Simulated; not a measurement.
# Ta12SiH4: the cost of one run

Method: DFT PBE+D3(BJ), scalar-relativistic, plane waves, PAW.

2 further runs of the same task are left out: 2 set aside as unsound or not needed.

### Step 1. The system as given

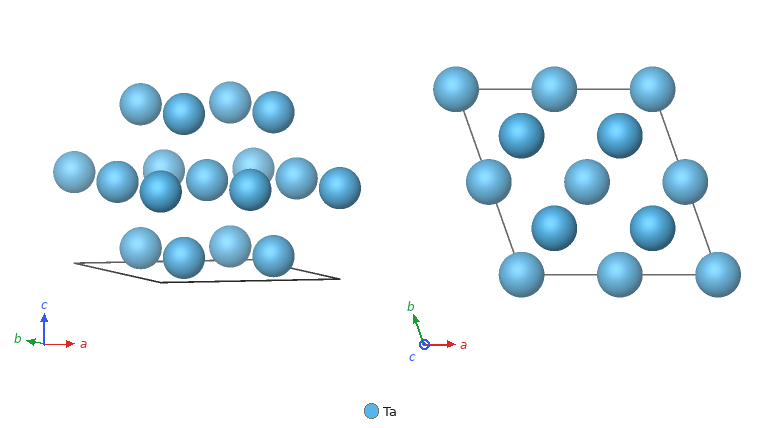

Start, viewed from the side (left, normal up) and from above (right); tantalum blue; 1×1 surface cells, with atoms on the cell's edges repeated; the outline under the slab is one cell, and the vacuum is left out.

Structure file:

```cif
data_structure
_symmetry_space_group_name_H-M 'Cmmm'
_symmetry_Int_Tables_number 65
_cell_length_a 3.2849
_cell_length_b 4.6456
_cell_length_c 20.6456
_cell_angle_alpha 90.000
_cell_angle_beta 90.000
_cell_angle_gamma 90.000
_cell_volume 315.06
loop_
_atom_site_label
_atom_site_type_symbol
_atom_site_symmetry_multiplicity
_atom_site_Wyckoff_symbol
_atom_site_fract_x
_atom_site_fract_y
_atom_site_fract_z
_atom_site_occupancy
Ta1 Ta 4 l 0.50000 0.00000 0.88983 1
Ta2 Ta 2 a 0.00000 0.00000 0.00000 1
```

Miller indices refer to the conventional cell of the relaxed bulk, Im-3m (No. 229): a = 3.285 Å, b = 3.285 Å, c = 3.285 Å, α = 90.00°, β = 90.00°, γ = 90.00°.

It is a (110) slab, 4.6 Å thick as cut, with 16 Å of vacuum, in a 2×2 surface cell; its outer planes are Ta (top) and Ta (bottom). An earlier relaxation, lower half held, gave -119183.0783 eV, work function 4.76 eV.

### Step 2. SiH4, upright, over a hollow (nearest Ta) site

File input.yaml:

```yaml
crystal:
  lattice:
    - [5.6896945747, 0.0, 0.0]
    - [-1.8965648582, 5.3642954889, 0.0]
    - [0.0, 0.0, 24.6318161668]
  atoms:
    - { symbol: Ta, position: [0.25, 0.25, 0.3247831969] }
    - { symbol: Ta, position: [0.25, 0.75, 0.3247831969] }
    - { symbol: Ta, position: [0.75, 0.25, 0.3247831969] }
    - { symbol: Ta, position: [0.75, 0.75, 0.3247831969] }
    - { symbol: Ta, position: [0.5, 0.5, 0.4172129771] }
    - { symbol: Ta, position: [0.5, 0.0, 0.4172129771] }
    - { symbol: Ta, position: [0.0, 0.5, 0.4172129771] }
    - { symbol: Ta, position: [0.0, 0.0, 0.4172129771] }
    - { symbol: Ta, position: [0.75, 0.75, 0.5094624862] }
    - { symbol: Ta, position: [0.75, 0.25, 0.5094624862] }
    - { symbol: Ta, position: [0.25, 0.75, 0.5094624862] }
    - { symbol: Ta, position: [0.25, 0.25, 0.5094624862] }
    - { symbol: H, position: [0.9166666667, 0.5833333333, 0.6052735293] }
    - { symbol: Si, position: [0.9166666667, 0.5833333333, 0.6653584208] }
    - { symbol: H, position: [1.1586649105, 0.5762898843, 0.6859090775] }
    - { symbol: H, position: [0.8762280597, 0.811285818, 0.6859090775] }
    - { symbol: H, position: [0.7151185095, 0.3624142764, 0.6859090775] }
basis:
  ecutwfc: 420
kpoints:
  mp_grid: { grid: [4, 4, 1] }
hamiltonian:
  xc: pbe
  dispersion: d3bj
scf:
  occupations: { method: gaussian, width: 0.1 }
output:
  forces: true
  eigenvalues: true
  write_density: true
  write_potential: true
  elf: true
  volumetric_format: npy
relax:
  adjacent_minimum: "off"
  f_tol: 0.04
  max_steps: 100
  constraints: [{ sites: [0, 1, 2, 3] }]
efield:
  axis: 3
  dipole_correction: true
  ramp_width: 0.04
```

Command:

```bash
> dft run input.yaml --threads 4 --pin off --max-ram 12288MiB --backend cpu --events-out ev --progress --plain --runs-dir out
```

Q: Estimate wall time and peak memory on 4 threads of Intel Xeon Platinum 8488C (Sapphire Rapids), shared host.

About 11 min, with a peak of 2 GiB.
